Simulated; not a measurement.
# The crystal structure of MgN₂O₆

MgN₂O₆ in the cubic space group Pa3̄, a = 7.551 Å. The picture shows the structure after relaxing cell and atoms with r²SCAN.

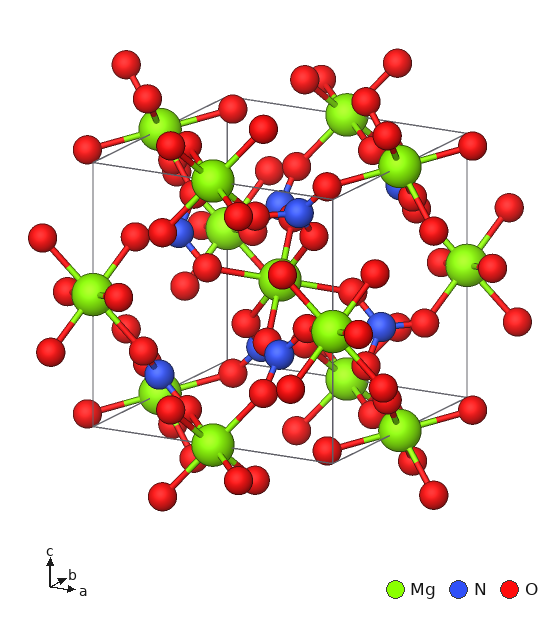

Thin lines mark the conventional cell. Atoms beyond the cell are drawn where they complete the neighbours of those inside.

Each Mg has six O neighbours, 2.09 Å away, at the corners of a distorted octahedron. Each N has three O neighbours, 1.25 Å away, in a flat triangle. No two MgO₆ octahedra have an atom in common. Each O is bound to one Mg and one N. Taken together, the bonds run through the whole crystal in three dimensions.

The conventional cell holds 4 formula units in 430.5 Å³, which makes a density of 2.29 g/cm³. The run says nothing on whether this crystal structure is the stable one.

The run (cell relaxation, r2SCAN, MgN2O6, 36 atoms, k-mesh 4×4×4, cutoff 500 eV) took 1.7 min on 4 threads of Arm Neoverse V2, shared host.
